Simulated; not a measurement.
# C₃H₁₁NSn: a spread of methods and bases, part 2 of 2

Gaussian basis; the settings change from run to run. Earlier steps stand in the parts before.

**7. PBE0/STO-3G**

Set apart from the defaults: charge +1, multiplicity 2, D4 dispersion.

The input, in.yaml:

```yaml
crystal:
  periodic: [false, false, false]
  atoms:
    - {symbol: C, position_ang: [0.415055, 0.468665, -1.437688]}
    - {symbol: C, position_ang: [0.488093, -0.368993, -0.165559]}
    - {symbol: C, position_ang: [1.932142, -0.569329, 0.268357]}
    - {symbol: N, position_ang: [-0.278437, 0.174934, 0.947155]}
    - {symbol: Sn, position_ang: [-2.303313, 0.109934, 0.923426]}
    - {symbol: H, position_ang: [0.835023, 1.464080, -1.260019]}
    - {symbol: H, position_ang: [-0.618265, 0.597272, -1.770496]}
    - {symbol: H, position_ang: [0.977455, 0.008087, -2.254819]}
    - {symbol: H, position_ang: [0.065433, -1.358581, -0.386060]}
    - {symbol: H, position_ang: [2.392380, 0.394932, 0.509286]}
    - {symbol: H, position_ang: [2.525775, -1.031613, -0.524486]}
    - {symbol: H, position_ang: [1.980222, -1.198572, 1.158243]}
    - {symbol: H, position_ang: [0.088916, 1.077203, 1.226013]}
    - {symbol: H, position_ang: [-2.696592, -1.541570, 0.755356]}
    - {symbol: H, position_ang: [-3.018793, 0.996089, -0.363151]}
    - {symbol: H, position_ang: [-2.807995, 0.754866, 2.418643]}
basis:
  gaussian: {orbitals: STO-3G}
total_charge: 1
magnetization: {spin_polarized: true, initial_magnetization: 1}
hamiltonian: {xc: {name: PBE0}, dispersion: d4}
```

Started as:

```console
dft run in.yaml --threads 4 --pin off --events-out ev --progress --plain --max-ram 11315MiB
```

The program printed:

```text
Functional definition: PBE0
  name "PBE0"
  cite "Adamo & Barone, J. Chem. Phys. 110, 6158 (1999) doi:10.1063/1.478522"
  cite "Perdew, Burke & Ernzerhof, Phys. Rev. Lett. 77, 3865 (1996) doi:10.1103/PhysRevLett.77.3865"
  parent pbe
  parameter a = 0.25
  parameter kappa = 0.804
  parameter beta = 0.06672455060314922
  exchange = (1 - a)*pbe_x(kappa = kappa, mu = beta*pi^2/3) + a*exact_x
  correlation = pbe_c(beta = beta)
804 factors; integrals over basis functions are off by at most 4.5e-5 eV
mean field evaluation 1: about -167023.3941 eV, gradient 2.2e1 eV
mean field evaluation 2: about -167017.0860 eV, gradient 4.4e1 eV
mean field evaluation 4: about -167029.1376 eV, gradient 4.2e0 eV
mean field evaluation 8: about -167029.1556 eV, gradient 2.1e-1 eV
mean field evaluation 16: about -167029.1563 eV, gradient 1.8e-4 eV
mean field -167029.15630960 eV, -6138.2082779494 hartree, gradient 6.2e-5 eV, S^2 0.754271; 0 other end points of the search recorded, 0 dependent functions left out
reference -167029.15633180 eV, -6138.2082787652 hartree; 43, 42 occupied and 15, 16 virtual orbitals, 804 factors
Total energy: -167029.42054332 eV, -6138.2179883595 hartree
```

It took 1.6 s on 4 threads of Arm Neoverse V1, shared host.

⟨S²⟩ 0.754.

**8. wB97X/ANO-RCC-VTZP**

This run has a grid of angular degree 23.

Edit in.yaml of step 7 so:

```diff
@@ -20,5 +20,3 @@
 basis:
-  gaussian: {orbitals: STO-3G}
-total_charge: 1
-magnetization: {spin_polarized: true, initial_magnetization: 1}
-hamiltonian: {xc: {name: PBE0}, dispersion: d4}
+  gaussian: {orbitals: ANO-RCC-VTZP, final_grid: {core_spheres: 8, valence_spheres: 7, degree: 23}}
+hamiltonian: {xc: {name: wB97X}}
```

Same command.

The program printed (excerpt; [...] marks lines left out):

```text
Functional definition: wB97X
  name "wB97X"
  cite "Chai & Head-Gordon, J. Chem. Phys. 128, 084106 (2008) doi:10.1063/1.2834918"
  cite "Becke, J. Chem. Phys. 107, 8554 (1997) doi:10.1063/1.475007"
[...]
  # The coefficients of nought are those of the uniform gas.
[...]
      + exact_x_lr(omega)
[...]
      + integral(e_c_pw_opposite_spin*poly(b97_u_opposite, 1, cos1, cos2, cos3, cos4))
2263 factors; their error is unknown
600 factors; integrals over basis functions are off by at most 4.1e-6 eV
[...]
mean field -172860.67771104 eV, -6352.5127367050 hartree, gradient 3.0e-5 eV, S^2 0.000000; 0 other end points of the search recorded, 0 dependent functions left out
reference -172860.67763457 eV, -6352.5127338948 hartree; 43, 43 occupied and 299, 299 virtual orbitals, 2263 factors
Total energy: -172860.67763457 eV, -6352.5127338948 hartree
Relativity: scalar
```

It took 26 s on 4 threads of Arm Neoverse V1, shared host; peak memory 1.7 GiB.

**9. rPW86-PBE/def2-mTZVP**

This run has atoms shaken by 0.15 Å, D4 dispersion, the search for lower states set to light.

The input, in.yaml:

```yaml
crystal:
  periodic: [false, false, false]
  atoms:
    - {symbol: C, position_ang: [0.106046, 0.549494, -1.513381]}
    - {symbol: C, position_ang: [0.460886, -0.253729, -0.413173]}
    - {symbol: C, position_ang: [1.969116, -0.611126, 0.071628]}
    - {symbol: N, position_ang: [-0.207965, 0.349065, 0.855955]}
    - {symbol: Sn, position_ang: [-2.278592, 0.245593, 0.766946]}
    - {symbol: H, position_ang: [0.673004, 1.605581, -1.415126]}
    - {symbol: H, position_ang: [-0.804879, 0.603833, -1.779089]}
    - {symbol: H, position_ang: [0.871447, 0.053135, -2.238177]}
    - {symbol: H, position_ang: [0.061693, -1.429800, -0.582416]}
    - {symbol: H, position_ang: [2.566116, 0.284079, 0.634852]}
    - {symbol: H, position_ang: [2.327158, -1.268080, -0.454387]}
    - {symbol: H, position_ang: [1.889910, -1.115944, 1.205688]}
    - {symbol: H, position_ang: [0.108268, 1.059772, 1.469662]}
    - {symbol: H, position_ang: [-2.819737, -1.423251, 0.479770]}
    - {symbol: H, position_ang: [-2.985574, 0.877829, -0.807794]}
    - {symbol: H, position_ang: [-2.724438, 0.782371, 2.498866]}
basis:
  gaussian: {orbitals: def2-mTZVP}
hamiltonian: {xc: {name: rPW86-PBE}, dispersion: d4}
scf: {lower_state_search: light}
output: {forces: true}
```

Launched as before.

The program printed (excerpt; [...] marks lines left out):

```text
Functional definition: rPW86-PBE
  name "rPW86-PBE"
  cite "Murray, Lee & Langreth, J. Chem. Theory Comput. 5, 2754 (2009) doi:10.1021/ct900365q"
  cite "Perdew, Burke & Ernzerhof, Phys. Rev. Lett. 77, 3865 (1996) doi:10.1103/PhysRevLett.77.3865"
  parent pbe
[...]
1551 factors; their error is unknown
[...]
mean field -10625.12439027 eV, -390.4661193745 hartree, gradient 5.1e-5 eV, S^2 0.000000; 0 other end points of the search recorded, 0 dependent functions left out
[...]
reference -10625.12454344 eV, -390.4661250035 hartree; 29, 29 occupied and 116, 116 virtual orbitals, 1551 factors
Total energy: -10625.52510807 eV, -390.4808454819 hartree
Atom 0 at     0.106046     0.549494    -1.513381 Å, force    11.256115     2.042968    -1.641862 eV/Å
Atom 1 at     0.460886    -0.253729    -0.413173 Å, force     0.450950    -3.222306     6.330968 eV/Å
[...]
Atom 6 at    -0.804879     0.603833    -1.779089 Å, force    -6.516437     0.334487    -2.167643 eV/Å
Atom 7 at     0.871447     0.053135    -2.238177 Å, force    -1.804194     0.808729    -0.589814 eV/Å
Atom 8 at     0.061693    -1.429800    -0.582416 Å, force     0.329265     2.744166     0.572094 eV/Å
Atom 9 at     2.566116     0.284079     0.634852 Å, force    -0.690896    -1.365344    -2.681906 eV/Å
Atom 10 at     2.327158    -1.268080    -0.454387 Å, force     4.934998    -6.386405    -5.932128 eV/Å
Atom 11 at     1.889910    -1.115944     1.205688 Å, force    -0.679579     0.407875    -2.809020 eV/Å
Atom 12 at     0.108268     1.059772     1.469662 Å, force     1.303898     0.874699     0.149938 eV/Å
Atom 13 at    -2.819737    -1.423251     0.479770 Å, force     0.299812     0.254273     0.305921 eV/Å
Atom 14 at    -2.985574     0.877829    -0.807794 Å, force     0.229569     0.184572     0.911423 eV/Å
Atom 15 at    -2.724438     0.782371     2.498866 Å, force     0.046198    -0.151888    -1.339620 eV/Å
Dipole moment:     0.213166     0.116000    -0.044871 e Å
```

Run time: 5 s. Hardware: 4 threads of Arm Neoverse V1, shared host.

Largest force 13.608 eV/Å, dipole 1.19 D.

**10. BLYP/def2-TZVPP**

Options: the search for lower states set to light.

The input, in.yaml:

```yaml
crystal:
  periodic: [false, false, false]
  atoms:
    - {symbol: C, position_ang: [0.415055, 0.468665, -1.437688]}
    - {symbol: C, position_ang: [0.488093, -0.368993, -0.165559]}
    - {symbol: C, position_ang: [1.932142, -0.569329, 0.268357]}
    - {symbol: N, position_ang: [-0.278437, 0.174934, 0.947155]}
    - {symbol: Sn, position_ang: [-2.303313, 0.109934, 0.923426]}
    - {symbol: H, position_ang: [0.835023, 1.464080, -1.260019]}
    - {symbol: H, position_ang: [-0.618265, 0.597272, -1.770496]}
    - {symbol: H, position_ang: [0.977455, 0.008087, -2.254819]}
    - {symbol: H, position_ang: [0.065433, -1.358581, -0.386060]}
    - {symbol: H, position_ang: [2.392380, 0.394932, 0.509286]}
    - {symbol: H, position_ang: [2.525775, -1.031613, -0.524486]}
    - {symbol: H, position_ang: [1.980222, -1.198572, 1.158243]}
    - {symbol: H, position_ang: [0.088916, 1.077203, 1.226013]}
    - {symbol: H, position_ang: [-2.696592, -1.541570, 0.755356]}
    - {symbol: H, position_ang: [-3.018793, 0.996089, -0.363151]}
    - {symbol: H, position_ang: [-2.807995, 0.754866, 2.418643]}
basis:
  gaussian: {orbitals: def2-TZVPP}
hamiltonian: {xc: {name: BLYP}}
scf: {lower_state_search: light}
output: {forces: true}
```

Launched as before.

The program printed (excerpt; [...] marks lines left out):

```text
Functional definition: BLYP
  name "BLYP"
  cite "Becke, Phys. Rev. A 38, 3098 (1988) doi:10.1103/PhysRevA.38.3098"
  cite "Lee, Yang & Parr, Phys. Rev. B 37, 785 (1988) doi:10.1103/PhysRevB.37.785"
[...]
1732 factors; their error is unknown
[...]
mean field -10609.00487708 eV, -389.8737381910 hartree, gradient 1.5e-5 eV, S^2 0.000000; 0 other end points of the search recorded, 0 dependent functions left out
[...]
reference -10609.00536076 eV, -389.8737559658 hartree; 29, 29 occupied and 299, 299 virtual orbitals, 1732 factors
Total energy: -10609.00536076 eV, -389.8737559658 hartree
Atom 0 at     0.415055     0.468665    -1.437688 Å, force    -0.033301     0.165956    -0.334491 eV/Å
Atom 1 at     0.488093    -0.368993    -0.165559 Å, force     0.026064    -0.289763    -0.197458 eV/Å
Atom 2 at     1.932142    -0.569329     0.268357 Å, force     0.338502    -0.089962     0.108551 eV/Å
[...]
Atom 6 at    -0.618265     0.597272    -1.770496 Å, force    -0.116173     0.029572    -0.080842 eV/Å
Atom 7 at     0.977455     0.008087    -2.254819 Å, force     0.077994    -0.051954    -0.154014 eV/Å
Atom 8 at     0.065433    -1.358581    -0.386060 Å, force    -0.058149    -0.142104    -0.033773 eV/Å
Atom 9 at     2.392380     0.394932     0.509286 Å, force     0.097985     0.128213     0.044682 eV/Å
Atom 10 at     2.525775    -1.031613    -0.524486 Å, force     0.113704    -0.074553    -0.100257 eV/Å
Atom 11 at     1.980222    -1.198572     1.158243 Å, force     0.045799    -0.096770     0.129135 eV/Å
Atom 12 at     0.088916     1.077203     1.226013 Å, force     0.101379     0.311250     0.134122 eV/Å
Atom 13 at    -2.696592    -1.541570     0.755356 Å, force    -0.055892    -0.227896    -0.019977 eV/Å
Atom 14 at    -3.018793     0.996089    -0.363151 Å, force    -0.143047     0.126541    -0.186799 eV/Å
Atom 15 at    -2.807995     0.754866     2.418643 Å, force    -0.071147     0.086489     0.210604 eV/Å
Dipole moment:     0.067740     0.087697    -0.098299 e Å
```

It took 4.8 s on 4 threads of Arm Neoverse V1, shared host.

Largest force 0.554 eV/Å, dipole 0.71 D.

**11. The runs in one table**

```tsv
level	charge	multiplicity	geometry	functions	energy (eV)	time
RPA/def2-TZVPD	1	2	relaxed	303	-10579.164	42 s
r2SCAN0/def2-TZVP	0	1	relaxed	240	-10611.419	9.5 s
CAM-B3LYP/def2-mTZVPP	0	1	shaken	172	-10589.399	4.8 s
CAM-B3LYP/def2-TZVP	0	1	relaxed	240	-10610.199	4.7 s
RPBE/ANO-RCC-VTZP	0	1	relaxed	342	-172853.965	18 s
PBE0/STO-3G	1	2	relaxed	58	-167029.421	1.6 s
wB97X/ANO-RCC-VTZP	0	1	relaxed	342	-172860.678	26 s
rPW86-PBE/def2-mTZVP	0	1	shaken	145	-10625.525	5 s
BLYP/def2-TZVPP	0	1	relaxed	328	-10609.005	4.8 s
```

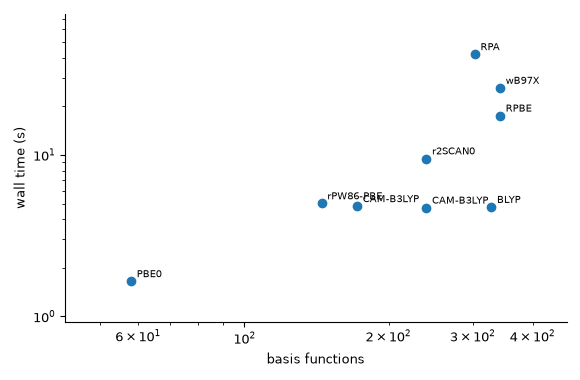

Wall time against the number of basis functions (shared host).

**12. Results**

This closing draws on all 2 parts.

| quantity | value |
| --- | --- |
| runs | 9 |
| quickest | PBE0/STO-3G, 1.6 s |
| slowest | RPA/def2-TZVPD, 42 s |
| spread of total energies, same state and geometry | 162251.7 eV |
| dipole, same state and geometry | 0.69 to 0.72 D |

Run time spans a factor of 25, from PBE0/STO-3G to RPA/def2-TZVPD. The jobs differ in tasks and options as well as level. The totals spread over 162252 eV; they can't be compared across methods or bases. Some of these runs are scalar-relativistic and others not, which shifts the totals of all-electron atoms past neon by several eV an atom and more; core potentials, where a basis has them, take the core out of the total altogether. At the PBE0-D4/def2-TZVP geometry and in the same state, the sound runs without point charges leave forces up to 0.55 eV/Å (BLYP/def2-TZVPP), against 72.7 eV/Å where the atoms were moved. At that geometry and state the dipole changes by 5 % between the lowest and highest value.
